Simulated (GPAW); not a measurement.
## Energy-loss spectra of CsSnBr3 at finite momentum

What would EELS show for CsSnBr3 at finite q?

Calculated with GPAW 26.7.0; DFT, PBE, plane-wave PAW (GPAW data sets), scalar-relativistic, RPA, finite momentum transfer.

### Step 1. The structure

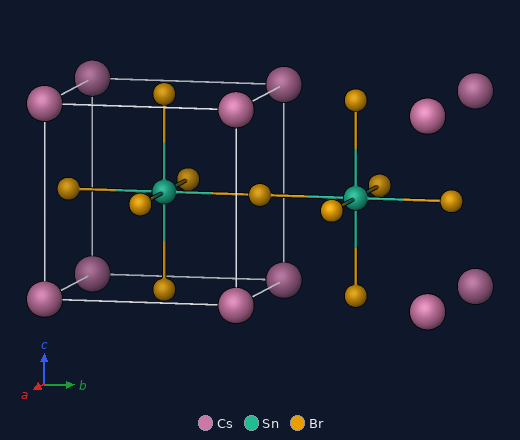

The cell as given, slightly off an axis (caesium pink, tin teal, bromine orange). 1×2×1 cells are drawn. Some periodic images of atoms are drawn too.

Structure file:

```cif
data_structure
_symmetry_space_group_name_H-M 'P 1'
_symmetry_Int_Tables_number 1
_cell_length_a 5.8390
_cell_length_b 5.8390
_cell_length_c 5.8390
_cell_angle_alpha 90.000
_cell_angle_beta 90.000
_cell_angle_gamma 90.000
_cell_volume 199.07
loop_
_atom_site_label
_atom_site_type_symbol
_atom_site_fract_x
_atom_site_fract_y
_atom_site_fract_z
_atom_site_occupancy
Cs1 Cs 0.00000 0.00000 0.00000 1
Sn2 Sn 0.50000 0.50000 0.50000 1
Br3 Br 0.00000 0.50000 0.50000 1
Br4 Br 0.50000 0.50000 0.00000 1
Br5 Br 0.50000 0.00000 0.50000 1
```

### Step 2. Ground state

First the ground state: is it a metal or has it a gap?

This step: DFT, PBE, plane-wave PAW (GPAW data sets), scalar-relativistic, ground state (GPAW 26.7.0).

gs.py

```python
from ase import Atoms
from ase.dft.bandgap import bandgap
from gpaw import GPAW, PW, FermiDirac

atoms = Atoms(['Cs', 'Sn', 'Br', 'Br', 'Br'],
              cell=[[5.839005610000, 0.000000000000, 0.000000000000],
                    [0.000000000000, 5.839005610000, 0.000000000000],
                    [0.000000000000, 0.000000000000, 5.839005610000]],
              scaled_positions=[[0.000000000000, 0.000000000000, 0.000000000000],
                                [0.500000000000, 0.500000000000, 0.500000000000],
                                [0.000000000000, 0.500000000000, 0.500000000000],
                                [0.500000000000, 0.500000000000, 0.000000000000],
                                [0.500000000000, 0.000000000000, 0.500000000000]],
              pbc=[True, True, True])
atoms.calc = GPAW(mode=PW(500), xc='PBE', kpts={'size': (4, 4, 4), 'gamma': True},
                  occupations=FermiDirac(0.05), maxiter=150, txt='gs.txt')
print('energy (eV)', atoms.get_potential_energy())
print('Fermi level (eV)', atoms.calc.get_fermi_level())
print('valence electrons', atoms.calc.get_number_of_electrons())
print('gap (eV)', bandgap(atoms.calc, output=None)[0])
print('direct gap (eV)', bandgap(atoms.calc, direct=True, output=None)[0])
atoms.calc.write('gs.gpw')
```

Command:

```console
> OMP_NUM_THREADS=1 python gs.py
```

Numbers of over 12 decimals in the logs are rounded to 6 here.

Log:

```text
__  _  _
 | _ |_)|_||  |
 |__||  | ||/\| - 26.7.0

Versions:
  Python: 3.12.14
  ASE:    3.29.0
  Numpy:  2.5.5
  Scipy:  1.18.1
  Libxc:  7.0.0

Input parameters:
  mode=PW(ecut=500.0),
  kpts=MonkhorstPack(size=(4, 4, 4), gamma=True),
  maxiter=150,
  occupations=Occupations(name='fermi-dirac', width=0.05, fixmagmom=False),
  xc=XC(name='PBE')

Diagonalizing LCAO Hamiltonian
Converting LCAO to pw mode
[...]
|         14 |        -1.881 |     2.000 |
|         15 |        -1.881 |     2.000 |
[...]
|         24 |         8.260 |     0.000 |
|         25 |         8.260 |     0.000 |

Gap: 0.481 eV
Transition (v -> c):
  (s=0, k=9, n=21, [0.50, 0.50, 0.50]) -> (s=0, k=9, n=22, [0.50, 0.50, 0.50])
No difference between direct/indirect transitions

--- standard output ---
energy (eV) -15.880428
Fermi level (eV) 3.572739
valence electrons 44.0
gap (eV) 0.481055
direct gap (eV) 0.481055
[key lines of the parts left out:]
Converged in 8 steps
Free energy:     -15.880557
dipole moment: (-56.054742, -56.054742, -56.054742)  # |e|*Ang
```

Wall time 15 s (1 thread of Arm Neoverse V2, shared host); peak memory 0.21 GiB.

This step gave:

```
energy                 : -15.88 eV
Fermi energy           : 3.573 eV
gap on the k-mesh      : 0.4811 eV
direct gap on the mesh : 0.4811 eV
electrons              : 44
```

There is a gap, 0.48 eV on this mesh (points off the mesh can give less).

### Step 3. Bands for the response

The response needs many more empty bands than the density does.

This step: DFT, PBE, plane-wave PAW (GPAW data sets), scalar-relativistic, bands at fixed density (GPAW 26.7.0).

nscf.py

```python
from ase.dft.bandgap import bandgap
from gpaw import GPAW, FermiDirac

calc = GPAW('gs.gpw').fixed_density(kpts={'size': (5, 5, 5), 'gamma': True}, nbands=166, convergence={'bands': 160},
                                    occupations=FermiDirac(0.001), txt='nscf.txt')
print('gap (eV)', bandgap(calc, output=None)[0])
print('direct gap (eV)', bandgap(calc, direct=True, output=None)[0])
print('top band over the Fermi level (eV)', min(calc.get_eigenvalues(kpt=k)[159] for k in range(len(calc.get_ibz_k_points()))) - calc.get_fermi_level())
calc.write('full.gpw', mode='all')
```

Command:

```console
> OMP_NUM_THREADS=1 python nscf.py
```

Log:

```text
Diagonalizing LCAO Hamiltonian
Converting LCAO to pw mode
convergence criteria:
- Maximum integral of absolute [eigenst]ate change: 4e-08 eV^2 / valence electron
maximum number of iterations: 150

SCF iterations
|iter     |      energy | eigst |  dens |
|iter:   1||             | +4.04 |       |
|iter:   2||             | +2.88 |       |
|iter:   3||             | +1.97 |       |
[...]
[... 37 further cycles ...]
[...]
|iter:  55||             | -7.36 |       |
|iter:  56||             | -7.37 |       |
|iter:  57||             | -7.49c|       |
SCF steps: 57
  __  _  _
 | _ |_)|_||  |
 |__||  | ||/\| - 26.7.0

Versions:
  Python: 3.12.14
  ASE:    3.29.0
  Numpy:  2.5.5
  Scipy:  1.18.1
  Libxc:  7.0.0

Input parameters:
  mode=PW(ecut=500.0),
  convergence={'bands': 160},
  gpts=array([32, 32, 32]),
  kpts=MonkhorstPack(size=(5, 5, 5), gamma=True),
  maxiter=150,
  nbands=166,
  occupations=Occupations(name='fermi-dirac', width=0.001, fixmagmom=False),
  parallel={},
  xc=XC(name='PBE')

--- standard output ---
gap (eV) 1.861185
direct gap (eV) 1.861185
top band over the Fermi level (eV) 40.266769
```

Elapsed: 10 min, on 1 thread; peak memory 0.37 GiB.

This step gave:

| Property | Result |
| --- | --- |
| gap on the k-mesh | 1.861 eV |
| direct gap on the mesh | 1.861 eV |

### Step 4. Loss at finite momentum

The inverse dielectric function at finite momentum is what electrons and inelastic X-rays measure.

This step: DFT, PBE, plane-wave PAW (GPAW data sets), scalar-relativistic, RPA, finite momentum transfer (GPAW 26.7.0).

eels.py

```python
import numpy as np
from gpaw.response.df import DielectricFunction

df = DielectricFunction('full.gpw', frequencies={'type': 'nonlinear', 'domega0': 0.03, 'omega2': 8},
                        ecut=50,
                        eta=0.15,
                        nbands=160,
                        txt='df.txt')
for i, q_c in enumerate([[0.2000000000, 0.0000000000, 0.0000000000], [0.4000000000, 0.0000000000, 0.0000000000]]):
    df.get_eels_spectrum(xc='RPA', q_c=np.array(q_c), filename=f'eels_{i}.csv')
```

Command:

```console
> OMP_NUM_THREADS=1 python eels.py
```

Log:

```text
Using integrator: PointIntegrator
NonLinearFrequencyDescriptor(from 0.000 to 64.253 eV, 496 points)
Nonperiodic BCs:  [False False False]
Using integrator: PointIntegrator
NonLinearFrequencyDescriptor(from 0.000 to 64.253 eV, 496 points)
Nonperiodic BCs:  [False False False]

Calculating chi0 body with:
    Ground state adapter containing:
    Number of spins: 1
    Number of kpoints: 125
    Number of irreducible kpoints: 10
    Number of completely occupied states: 22
    Number of partially occupied states: 22

    Linear response parametrization:
    q_c: [0.2, 0.0, 0.0]
    Number of frequency points: 496
    Planewave cutoff: 50.0
    Number of bands: 160
    Number of planewaves: 163
    Broadening (eta): 0.15

Integrating chi0 body.

Symmetries of q_c:
    Direct symmetries (Uq -> q): 8
    Indirect symmetries (TUq -> q): 0
In total 8 allowed symmetries.

30 groups of equivalent kpoints. 76.0% reduction.

Integral kind: spectral function
```

The job ended after 75 s (1 thread; peak memory 0.87 GiB).

Numbers from this step:

* centre of weight of the strongest loss peak in the window: 18.76 eV

The loss function −Im 1/ε(q,E) has structure finer than the step of the table below, so its rows give means over 2.5 eV, whole bins alone (the curve runs from 0 to 36 eV). Peaks (eV: height): q = 0.22 Å⁻¹ 18.39: 1.36, 26.77: 0.785; q = 0.43 Å⁻¹ 15.54: 0.897, 18.39: 1.25, 24.19: 0.811, 26.60: 0.801.

The momentum lies along (1.00, 0.00, 0.00). Loss function −Im 1/ε(q,E) against energy loss; means over each step:

| energy loss (eV) | q = 0.22 Å⁻¹ | q = 0.43 Å⁻¹ |
| --- | --- | --- |
| 2.5 | 0.0776 | 0.0210 |
| 5.0 | 0.226 | 0.111 |
| 7.5 | 0.375 | 0.317 |
| 10.0 | 0.463 | 0.404 |
| 12.5 | 0.573 | 0.516 |
| 15.0 | 0.707 | 0.693 |
| 17.5 | 0.986 | 0.966 |
| 20.0 | 0.791 | 0.804 |
| 22.5 | 0.725 | 0.737 |
| 25.0 | 0.674 | 0.691 |
| 27.5 | 0.594 | 0.594 |
| 30.0 | 0.374 | 0.371 |
| 32.5 | 0.270 | 0.266 |

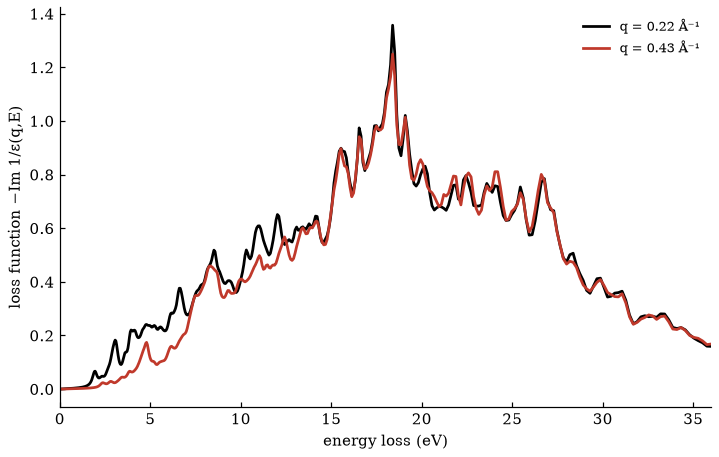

Loss function −Im 1/ε(q,E) against energy loss.

### Step 5. Outcome

| Item | Value |
| --- | --- |
| centre of weight of the strongest loss peak in the window (loss at finite momentum, q = 0.21 per Å) | 18.8 eV |

In words: At q = 0.22 Å⁻¹ the loss function has distinct maxima near 15.5 eV, 16.6 eV, 18.4 eV and 19.1 eV. Heights and fine structure depend on the k-mesh and the broadening typed. Spin-orbit coupling is left out although heavy atoms are present. The window ends at 36 eV, and stronger loss can lie above it. Excitons are missing, and the PBE gap sets the onset of loss too low as a rule.

[Machine, clock and banner lines and Python warnings are left out of the logs.]

[Logs are printed without paths, hosts, clocks, repeated set-up lines and the standing remarks that a program may print on its own settings, such as how far it seeks lower states.]

[Hosts, paths, dates, database ids (printed as entryN), source tags and the programs' standing remarks are cut or masked in the printed files.]
